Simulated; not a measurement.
**Geometry relaxation of Cr2O3 (part 1 of 3)**

The run: geometry relaxation of Cr2O3 (10 atoms in the cell). Method and program: DFT, PBE, plane-wave PAW, default files, scalar-relativistic, spin-polarised.

The structure derives from an entry of the Crystallography Open Database. It belongs to a series of runs on one base structure; here: ions relaxed at fixed cell. Figures and captions count atoms from 1; the log counts them from 0 in places.

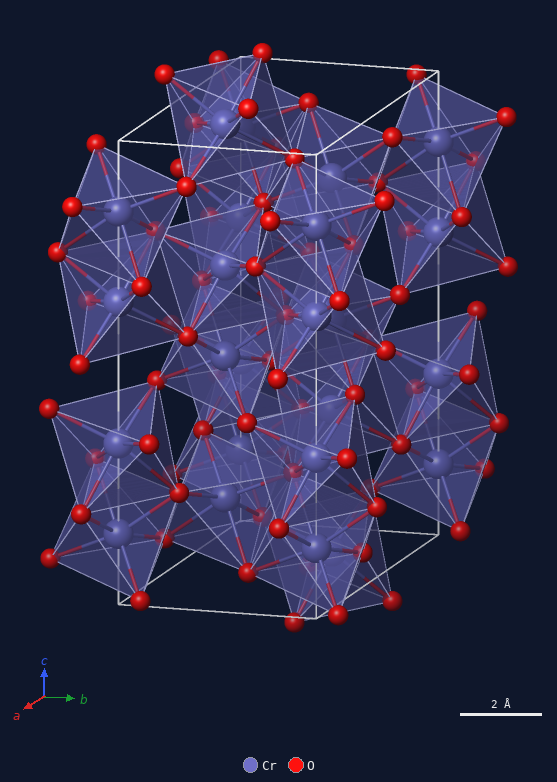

Figure 1. The input geometry (polyhedral view of the cell 3 times as large as that of the calculation, set on its symmetry axes, seen at an oblique angle; polyhedra are completed across the faces of the cell).

## Key numbers

```tsv
quantity	value
outcome	converged
space group (tolerance 0.01 Å)	R-3c (167)
electrons treated	92
free energy	−16919.9916 eV
Fermi energy	13.301 eV
gap on the k-point mesh	0.78 eV
net moment of the cell	12.00 μB
integrated absolute moment	12.17 μB
pressure	7.21 GPa
final volume	96.41 Å³
field gradient V_zz (10²¹ V/m²)	Cr 0.34, Cr 0.34, Cr 0.34, Cr 0.34, O −3.88, O −3.88, O −3.88, O −3.88 (the first 8 of 10 sites)
largest force (length of the vector) at the end	0.001 eV/Å
final cell	a = 5.359 Å, b = 5.359 Å, c = 5.359 Å, α = 55.10°, β = 55.10°, γ = 55.10°
hardware	1 thread of Arm Neoverse V2, 128 GiB of memory available, shared host
wall time	1.9 min
peak memory	0.62 GiB
```

## Notes

The electronic state found may not be the lowest one. The program warns: another magnetic order may lie lower; the SCF threshold is looser than advised for the printed stress. Semilocal DFT without U tends to delocalise the d electrons of such compounds and to underestimate the gap. The cell is under a pressure of 7.2 GPa at this level, so it is not at its equilibrium volume.

## Input
```yaml
crystal:
  lattice:
    - [2.4785, 1.4309626422, 4.5307666667]
    - [-2.4785, 1.4309626422, 4.5307666667]
    - [0.0, -2.8619252844, 4.5307666667]
  atoms:
    - { symbol: Cr, position: [0.34748, 0.34748, 0.34748], spin: 3.0 }
    - { symbol: Cr, position: [0.15252, 0.15252, 0.15252], spin: 3.0 }
    - { symbol: Cr, position: [0.65252, 0.65252, 0.65252], spin: 3.0 }
    - { symbol: Cr, position: [0.84748, 0.84748, 0.84748], spin: 3.0 }
    - { symbol: O, position: [0.5558, 0.9442, 0.25] }
    - { symbol: O, position: [0.25, 0.5558, 0.9442] }
    - { symbol: O, position: [0.9442, 0.25, 0.5558] }
    - { symbol: O, position: [0.4442, 0.0558, 0.75] }
    - { symbol: O, position: [0.75, 0.4442, 0.0558] }
    - { symbol: O, position: [0.0558, 0.75, 0.4442] }
magnetization:
  spin_polarized: true
kpoints:
  mp_grid: { grid: [6, 6, 6] }
scf:
  occupations: { method: fermi_dirac, width: 0.02 }
hamiltonian:
  xc: pbe
  pseudopotentials: { kind: paw }
output:
  forces: true
  stress: true
  populations: true
  efg:
    quadrupole_moments_barn: { Cr: -0.15, O: -0.02558 }
    contact_densities: true
  write_density: true
  write_potential: true
  elf: true
  volumetric_format: npy
relax:
  f_tol: 0.02
  max_steps: 60
```

Launch command:
```bash
dft run input.yaml --threads 1 --pin off --max-ram 3072MiB --backend cpu --events-out ev --progress --plain --runs-dir out
```

## Log
```
Warning: output.stress: scf.convergence.dr2_threshold = 1e-7 eV (the SCF's general default) is looser than the 1e-9 eV advised for a printed stress (1e-10 eV for each atom of the cell: 10). What an SCF threshold leaves in a stress goes as its square root, and in the free energy as the threshold itself, and one threshold admits the most on a small cell: of the crystals measured, under no hybrid functional and no lock of the moments, on runs that ended without the residual-converged pass, on stresses that held no estimate of that error, the worst erred by over 100 MPa in a component at 1e-7 eV an atom and by under 5 at 1e-10. Every solve of this run answers to scf.convergence.dr2_threshold, and the tensor of one is reported: a single SCF on the reported geometry and on this run's grids (its basis.xc_grid and basis.ecutrho_ratio typed), with scf.convergence.dr2_threshold at 1e-9 eV or tighter, prints it and tightens no other solve. Else set scf.convergence.dr2_threshold to 1e-9 eV or tighter. The threshold is an SCF's pass mark: one that does not reach it within its budget of iterations ends unconverged, or closes short of it on a stop that the run arms, and scf.convergence.dr2_threshold's page says what that costs each kind of run
Engine: dft, aarch64-unknown-linux-gnu
Pseudopotentials: kind: paw
Pseudopotential: Cr, paw, valence charge 14, recommended cutoff 420 eV (normal), Cr.paw
Pseudopotential: O, paw, valence charge 6, recommended cutoff 420 eV (normal), O.paw
Functional definition: PBE
  parameter kappa = 0.804
  parameter beta = 0.06672455060314922
  exchange = pbe_x(kappa = kappa, mu = beta*pi^2/3)
  correlation = pbe_c(beta = beta)
Crystal: 10 atoms, lattice volume = 96.414 Å³
Basis set: ecut = 420 eV, 1857 PW (Γ), exchange–correlation on 72×72×72 points (8 copies of the dense FFT grid, shifted against one another)
Bands: 63, of which v1, the nominal top of the filled ones, is band 46 counted from 1 (45 counted from 0)
Symmetry: 12 space group operations
Space group: R-3c (ITA 167), of the structure as read, at distance tolerance 4.6e-5 Å
Magnetic group: BNS 167.103 (UNI 1333), of the structure as read, at distance tolerance 4.6e-5 Å
k-points: 32 of 216
Non-local potential: Cr, projectors of the file, l = 0: 3, l = 1: 2, l = 2: 3, l = 3: 1
Non-local potential: O, projectors of the file, l = 0: 2, l = 1: 2, l = 2: 1
PAW form: soft (Blöchl's): semilocal exchange-correlation on the pseudo side does not see the compensation charge
PAW one-centre angular grid: Cr, 590 points (default); XC on 64 Gauss nodes
PAW one-centre angular grid: O, 110 points (default); XC on 64 Gauss nodes
Initial density: superposition of atomic densities (chi_scale 0.1, normalization cell, long waves kept (reshape's long-wave potential 0.01 eV rms))
Starting moments: Σ|m| = 12 μB on 4 of 10 sites
Initial wavefunctions: pseudopotential atomic-orbital guess
Functional: x = pbe(κ = 0.804, μ = 0.2195149727645171), c = pbe(β = 0.06672455060314922)
iter 1 solved again at ethr=1.73e-3 eV; its pass at ethr=3.10e-3 eV (dr2=1.60e0 eV) is discarded
SCF iter   1: F=—  HF=-16920.190714 eV  |F-HF|=—  |Δ(HF+E_count)|=         —  Δρ=5.46e-2 (↑5.46e-2 ↓4.11e-2)  dr2=1.60e0  dr2_m=1.37e0  M=11.912 μB ∫|m|=11.990 μB  β_m=0.30  ethr=1.73e-3  ⟨swp⟩=1.2  Hψ=17389  notcnv=0
Mixer restart at iter 1: flushing history
preconditioner: auto → Kerker (q_TF=auto, 2.707 Å⁻¹)  [metal: Δε(μ)=0.030 eV  Ē_g=10.754 eV  σ=0.020 eV  W_gap=0.35  n_scr=26 (ndim 8)  ℏωp=29.3 eV  f_vac=0.000  D(μ)=2.01/eV (n_scr^D=14)]
spin=Collinear: Kerker preconditioning applied to the charge; magnetization (m = ρ↑ − ρ↓) channel mixes plain (no charge-response kernel on spin).
SCF iter   2: F=—  HF=-16919.959086 eV  |F-HF|=—  |Δ(HF+E_count)|=   2.32e-1  Δρ=4.14e-2 (↑4.14e-2 ↓3.13e-2)  dr2=8.78e-1  dr2_m=7.97e-1  M=11.994 μB ∫|m|=12.078 μB  β_m=0.65  ethr=1.73e-3  ⟨swp⟩=2.0  Hψ=5100  notcnv=0
preconditioner: auto → Resta (q_TF=auto, 2.707 Å⁻¹)  ε∞=8.4  [insulator: Δε(μ)=0.067 eV  Ē_g=10.752 eV  σ=0.020 eV  W_gap=0.65  n_scr=26 (ndim 8)  ℏωp=29.3 eV  f_vac=0.000  D(μ)=0.27/eV (n_scr^D=0)  ε∞_Penn≈8.4]
spin=Collinear: Resta preconditioning applied to the charge; magnetization (m = ρ↑ − ρ↓) channel mixes plain (no charge-response kernel on spin).
SCF iter   3: F=—  HF=-16919.941261 eV  |F-HF|=—  |Δ(HF+E_count)|=   1.78e-2  Δρ=5.05e-3 (↑5.05e-3 ↓3.68e-3)  dr2=7.04e-2  dr2_m=2.31e-3  M=12.000 μB ∫|m|=12.141 μB  β_m=0.63  ethr=9.54e-4  ⟨swp⟩=2.1  Hψ=8300  notcnv=0  defer=89
SCF iter   4: F=—  HF=-16919.938252 eV  |F-HF|=—  |Δ(HF+E_count)|=         —  Δρ=2.33e-3 (↑2.25e-3 ↓2.33e-3)  dr2=1.68e-2  dr2_m=5.10e-4  M=12.000 μB ∫|m|=12.141 μB  β_m=0.63  ethr=7.65e-5  ⟨swp⟩=3.2  Hψ=7684  notcnv=0  defer=89
Mixer restart at iter 4: flushing history
SCF iter   5: F=—  HF=-16919.941816 eV  |F-HF|=—  |Δ(HF+E_count)|=   3.56e-3  Δρ=1.19e-3 (↑1.19e-3 ↓1.14e-3)  dr2=7.00e-3  dr2_m=1.38e-4  M=12.000 μB ∫|m|=12.141 μB  β_m=0.81  ethr=1.83e-5  ⟨swp⟩=2.3  Hψ=5733  notcnv=0  defer=89
SCF iter   6: F=—  HF=-16919.944700 eV  |F-HF|=—  |Δ(HF+E_count)|=   2.88e-3  Δρ=1.08e-3 (↑1.08e-3 ↓7.88e-4)  dr2=3.23e-3  dr2_m=3.91e-5  M=12.000 μB ∫|m|=12.144 μB  β_m=0.73  ethr=7.61e-6  ⟨swp⟩=2.0  Hψ=6565  notcnv=0  defer=89
SCF iter   7: F=—  HF=-16919.944845 eV  |F-HF|=—  |Δ(HF+E_count)|=   1.45e-4  Δρ=2.27e-4 (↑2.27e-4 ↓1.97e-4)  dr2=1.68e-4  dr2_m=2.83e-6  M=12.000 μB ∫|m|=12.142 μB  β_m=0.86  ethr=3.51e-6  ⟨swp⟩=2.0  Hψ=6587  notcnv=0  defer=96
SCF iter   8: F=—  HF=-16919.944975 eV  |F-HF|=—  |Δ(HF+E_count)|=   1.30e-4  Δρ=1.09e-4 (↑1.09e-4 ↓7.96e-5)  dr2=2.73e-5  dr2_m=3.12e-7  M=12.000 μB ∫|m|=12.142 μB  β_m=0.93  ethr=1.83e-7  ⟨swp⟩=2.0  Hψ=6618  notcnv=0  defer=96
SCF iter   9: F=—  HF=-16919.944989 eV  |F-HF|=—  |Δ(HF+E_count)|=   1.41e-5  Δρ=1.93e-5 (↑1.93e-5 ↓1.77e-5)  dr2=1.14e-6  dr2_m=1.50e-8  M=12.000 μB ∫|m|=12.142 μB  β_m=0.97  ethr=2.97e-8  ⟨swp⟩=2.0  Hψ=5642  notcnv=0  defer=96
SCF iter  10: F=-16919.944990 eV  HF=-16919.944990 eV  |F-HF|=2.86e-7  |Δ(HF+E_count)|=   1.02e-6  Δρ=1.61e-5 (↑1.61e-5 ↓1.02e-5)  dr2=5.27e-7  dr2_m=1.13e-8  M=12.000 μB ∫|m|=12.142 μB  ethr=1.24e-9  ⟨swp⟩=5.9  Hψ=22812  notcnv=0
SCF 1 converged in 10 iterations: F = -16919.944990 eV  dr2 = 5.27e-7
  greatest PAW one-centre occupation: 1.000 electrons in one spin orbital (limit 2), on the Cr atom at site 3 (counted from 0), in its partial waves of l = 0
relax step   1: F+E_penalty+E_count = -16919.94498982 eV  Δ(F+E_penalty+E_count) = +0.000e0 eV  max|allowed force component| = 6.394e-1 eV/Å  Δτ_max = 0.0000 Å  (10 SCF iters, dr2 threshold 1.00e-5 eV, accepted)
Initial density: handed on by an earlier stage of this run
Starting moments: Σ|m| = 12 μB on 4 of 10 sites; this step starts from the density that it was given
Initial wavefunctions: those handed on with the density
iter 1 solved again at ethr=4.78e-6 eV; its pass at ethr=3.10e-3 eV (dr2=4.40e-3 eV) is discarded
SCF iter   1: F=—  HF=-16919.968685 eV  |F-HF|=—  |Δ(HF+E_count)|=         —  Δρ=6.18e-3 (↑6.18e-3 ↓2.82e-3)  dr2=4.49e-3  dr2_m=1.33e-2  M=12.000 μB ∫|m|=12.154 μB  β_m=0.65  ethr=4.78e-6  ⟨swp⟩=2.0  Hψ=12630  notcnv=0  defer=398
preconditioner: auto → Resta (q_TF=auto, 2.707 Å⁻¹)  ε∞=8.3  [insulator: Δε(μ)=0.756 eV  Ē_g=10.841 eV  σ=0.020 eV  W_gap=1.00  n_scr=26 (ndim 8)  ℏωp=29.3 eV  f_vac=0.025  D(μ)=0.00/eV (n_scr^D=0)  ε∞_Penn≈8.3]
spin=Collinear: Resta preconditioning applied to the charge; magnetization (m = ρ↑ − ρ↓) channel mixes plain (no charge-response kernel on spin).
SCF iter   2: F=—  HF=-16919.984635 eV  |F-HF|=—  |Δ(HF+E_count)|=   1.59e-2  Δρ=2.46e-3 (↑2.46e-3 ↓1.13e-3)  dr2=8.42e-4  dr2_m=2.03e-3  M=12.000 μB ∫|m|=12.156 μB  β_m=0.65  ethr=4.78e-6  ⟨swp⟩=2.0  Hψ=7666  notcnv=0  defer=398
SCF iter   3: F=—  HF=-16919.987793 eV  |F-HF|=—  |Δ(HF+E_count)|=   3.16e-3  Δρ=1.41e-4 (↑1.41e-4 ↓1.05e-4)  dr2=2.01e-5  dr2_m=5.62e-6  M=12.000 μB ∫|m|=12.158 μB  β_m=0.75  ethr=9.15e-7  ⟨swp⟩=2.0  Hψ=7659  notcnv=0  defer=398
SCF iter   4: F=-16919.987798 eV  HF=-16919.987813 eV  |F-HF|=1.49e-5  |Δ(HF+E_count)|=   2.00e-5  Δρ=7.63e-5 (↑6.30e-5 ↓7.63e-5)  dr2=1.89e-5  dr2_m=4.81e-7  M=12.000 μB ∫|m|=12.159 μB  ethr=2.18e-8  ⟨swp⟩=7.2  Hψ=24204  notcnv=0
SCF 2 converged in 4 iterations: F = -16919.987798 eV  dr2 = 1.89e-5
  greatest PAW one-centre occupation: 1.000 electrons in one spin orbital (limit 2), on the Cr atom at site 2 (counted from 0), in its partial waves of l = 0
relax step   2: F+E_penalty+E_count = -16919.98779795 eV  Δ(F+E_penalty+E_count) = -4.281e-2 eV  max|allowed force component| = 1.781e-1 eV/Å  Δτ_max = 0.0246 Å  (4 SCF iters, dr2 threshold 2.55e-5 eV, accepted)
SCF iter   1: F=—  HF=-16919.990015 eV  |F-HF|=—  |Δ(HF+E_count)|=         —  Δρ=9.84e-4 (↑9.84e-4 ↓3.96e-4)  dr2=1.92e-4  dr2_m=3.34e-4  M=12.000 μB ∫|m|=12.161 μB  β_m=0.65  ethr=7.52e-7  ⟨swp⟩=3.4  Hψ=10017  notcnv=0  defer=399
preconditioner: auto → Resta (q_TF=auto, 2.707 Å⁻¹)  ε∞=8.3  [insulator: Δε(μ)=0.775 eV  Ē_g=10.841 eV  σ=0.020 eV  W_gap=1.00  n_scr=26 (ndim 8)  ℏωp=29.3 eV  f_vac=0.024  D(μ)=0.00/eV (n_scr^D=0)  ε∞_Penn≈8.3]
spin=Collinear: Resta preconditioning applied to the charge; magnetization (m = ρ↑ − ρ↓) channel mixes plain (no charge-response kernel on spin).
SCF iter   2: F=—  HF=-16919.990372 eV  |F-HF|=—  |Δ(HF+E_count)|=   3.57e-4  Δρ=3.89e-4 (↑3.89e-4 ↓1.63e-4)  dr2=4.97e-5  dr2_m=5.02e-5  M=12.000 μB ∫|m|=12.162 μB  β_m=0.65  ethr=2.09e-7  ⟨swp⟩=2.3  Hψ=7323  notcnv=0  defer=399
SCF iter   3: F=—  HF=-16919.990438 eV  |F-HF|=—  |Δ(HF+E_count)|=   6.56e-5  Δρ=3.20e-5 (↑3.20e-5 ↓2.62e-5)  dr2=3.83e-6  dr2_m=2.06e-7  M=12.000 μB ∫|m|=12.162 μB  β_m=0.73  ethr=5.40e-8  ⟨swp⟩=2.0  Hψ=6972  notcnv=0  defer=399
SCF iter   4: F=-16919.990436 eV  HF=-16919.990437 eV  |F-HF|=1.14e-6  |Δ(HF+E_count)|=   5.22e-7  Δρ=2.02e-5 (↑1.57e-5 ↓2.02e-5)  dr2=1.74e-6  dr2_m=3.29e-8  M=12.000 μB ∫|m|=12.162 μB  ethr=2.15e-9  ⟨swp⟩=6.5  Hψ=22646  notcnv=0
SCF 3 converged in 4 iterations: F = -16919.990436 eV  dr2 = 1.74e-6
relax step   3: F+E_penalty+E_count = -16919.99043615 eV  Δ(F+E_penalty+E_count) = -2.638e-3 eV  max|allowed force component| = 8.344e-2 eV/Å  Δτ_max = 0.0041 Å  (4 SCF iters, dr2 threshold 1.98e-6 eV, accepted)
SCF iter   1: F=—  HF=-16919.991441 eV  |F-HF|=—  |Δ(HF+E_count)|=         —  Δρ=7.60e-4 (↑7.60e-4 ↓3.36e-4)  dr2=2.04e-4  dr2_m=1.87e-4  M=12.000 μB ∫|m|=12.164 μB  β_m=0.65  ethr=2.98e-6  ⟨swp⟩=2.2  Hψ=7941  notcnv=0  defer=401
preconditioner: auto → Resta (q_TF=auto, 2.707 Å⁻¹)  ε∞=8.3  [insulator: Δε(μ)=0.780 eV  Ē_g=10.838 eV  σ=0.020 eV  W_gap=1.00  n_scr=26 (ndim 8)  ℏωp=29.3 eV  f_vac=0.024  D(μ)=0.00/eV (n_scr^D=0)  ε∞_Penn≈8.3]
spin=Collinear: Resta preconditioning applied to the charge; magnetization (m = ρ↑ − ρ↓) channel mixes plain (no charge-response kernel on spin).
SCF iter   2: F=—  HF=-16919.991605 eV  |F-HF|=—  |Δ(HF+E_count)|=   1.63e-4  Δρ=3.02e-4 (↑3.02e-4 ↓1.43e-4)  dr2=5.43e-5  dr2_m=2.84e-5  M=12.000 μB ∫|m|=12.164 μB  β_m=0.65  ethr=2.22e-7  ⟨swp⟩=2.2  Hψ=7222  notcnv=0  defer=401
SCF iter   3: F=—  HF=-16919.991631 eV  |F-HF|=—  |Δ(HF+E_count)|=   2.60e-5  Δρ=3.13e-5 (↑3.13e-5 ↓2.87e-5)  dr2=4.15e-6  dr2_m=1.33e-7  M=12.000 μB ∫|m|=12.164 μB  β_m=0.68  ethr=5.90e-8  ⟨swp⟩=2.2  Hψ=6972  notcnv=0  defer=401
SCF iter   4: F=—  HF=-16919.991630 eV  |F-HF|=—  |Δ(HF+E_count)|=   9.02e-7  Δρ=1.80e-5 (↑1.69e-5 ↓1.80e-5)  dr2=1.45e-6  dr2_m=5.12e-8  M=12.000 μB ∫|m|=12.164 μB  β_m=0.84  ethr=4.51e-9  ⟨swp⟩=2.3  Hψ=5397  notcnv=0  defer=401
SCF iter   5: F=-16919.991629 eV  HF=-16919.991630 eV  |F-HF|=1.36e-7  |Δ(HF+E_count)|=   1.39e-7  Δρ=9.90e-6 (↑9.90e-6 ↓6.31e-6)  dr2=2.08e-7  dr2_m=4.77e-9  M=12.000 μB ∫|m|=12.164 μB  ethr=5.87e-10  ⟨swp⟩=8.3  Hψ=21144  notcnv=0
SCF 4 converged in 5 iterations: F = -16919.991629 eV  dr2 = 2.08e-7
relax step   4: F+E_penalty+E_count = -16919.99162950 eV  Δ(F+E_penalty+E_count) = -1.193e-3 eV  max|allowed force component| = 7.749e-4 eV/Å  Δτ_max = 0.0034 Å  (5 SCF iters, dr2 threshold 5.40e-7 eV, accepted)
iter 1 solved again at ethr=8.28e-11 eV; its pass at ethr=3.10e-3 eV (dr2=7.62e-8 eV) is discarded
SCF iter   1: F=—  HF=-16919.991630 eV  |F-HF|=—  |Δ(HF+E_count)|=         —  Δρ=6.50e-6 (↑6.50e-6 ↓3.57e-6)  dr2=7.62e-8  dr2_m=4.51e-9  M=12.000 μB ∫|m|=12.164 μB  β_m=0.65  ethr=8.28e-11  ⟨swp⟩=1.0  Hψ=9856  notcnv=0  defer=399
preconditioner: auto → Resta (q_TF=auto, 2.707 Å⁻¹)  ε∞=8.3  [insulator: Δε(μ)=0.779 eV  Ē_g=10.840 eV  σ=0.020 eV  W_gap=1.00  n_scr=26 (ndim 8)  ℏωp=29.3 eV  f_vac=0.024  D(μ)=0.00/eV (n_scr^D=0)  ε∞_Penn≈8.3]
spin=Collinear: Resta preconditioning applied to the charge; magnetization (m = ρ↑ − ρ↓) channel mixes plain (no charge-response kernel on spin).
SCF iter   2: F=-16919.991630 eV  HF=-16919.991630 eV  |F-HF|=2.10e-9  |Δ(HF+E_count)|=   3.28e-8  Δρ=2.61e-6 (↑2.61e-6 ↓2.54e-6)  dr2=3.08e-8  dr2_m=1.89e-10  M=12.000 μB ∫|m|=12.164 μB  ethr=8.28e-11  ⟨swp⟩=5.5  Hψ=20989  notcnv=0
SCF 5 converged in 2 iterations: F = -16919.991630 eV  dr2 = 3.08e-8
relax step   5: F+E_penalty+E_count = -16919.99162962 eV  Δ(F+E_penalty+E_count) = -1.212e-7 eV  max|allowed force component| = 7.309e-4 eV/Å  Δτ_max = 0.0000 Å  (2 SCF iters, accepted)
```

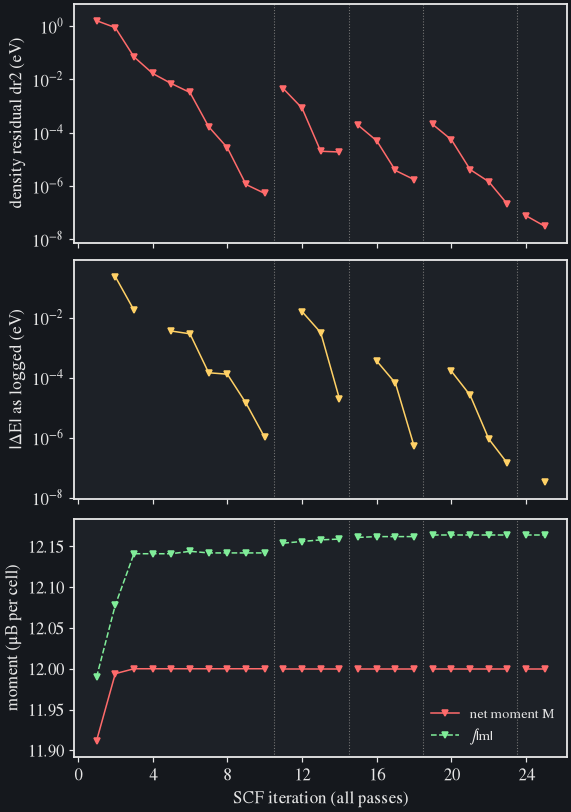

Figure 2. Convergence of the self-consistent field: density residual dr2, size of the energy change and magnetic moment against the SCF iteration. The dotted lines part the SCF passes of the relaxation: geometry steps, rejected trials and re-solves on a re-selected basis. The 5 passes take 2 to 10 iterations each, 25 in all. The net moment stays at 12.0 μB per cell.

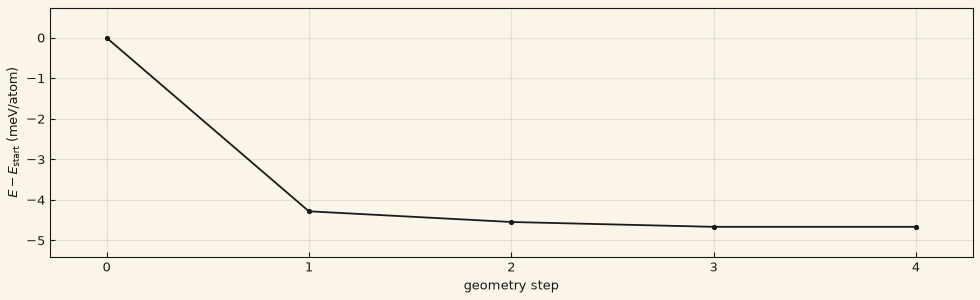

Figure 3. Progress of the relaxation, step by step (the first geometry is step 0 here and step 1 in the log).

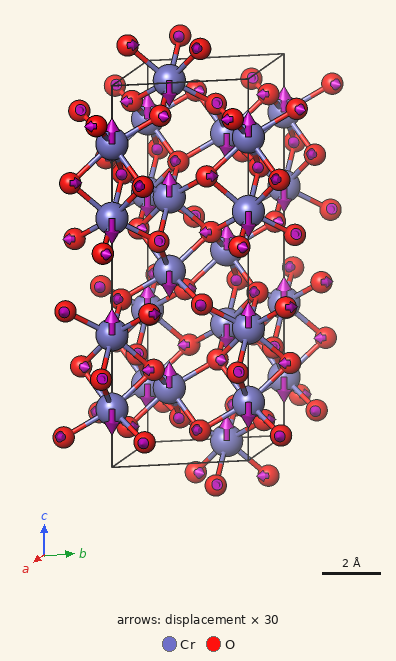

Figure 4. The starting structure with the displacements as pink arrows, magnified 30 times (ball-and-stick view of the cell 3 times as large as that of the calculation, set on its symmetry axes, with bonded neighbours outside it, seen slightly off an axis). The largest moves, 0.032 Å, are those of Cr1, Cr2, Cr3 and Cr4. Largest moves by element: Cr 0.032 Å, O 0.015 Å. The cell doesn't change. Among the contacts that change: Cr1–O5 2.013 → 2.023 Å, Cr1–O10 1.964 → 1.957 Å. The space group stays R-3c (No. 167). After 4 geometry steps the energy has fallen by 4.7 meV per atom. The largest force component goes from 0.64 to 0.00073 eV/Å. (Atoms are counted from 1 in the order of the input.)
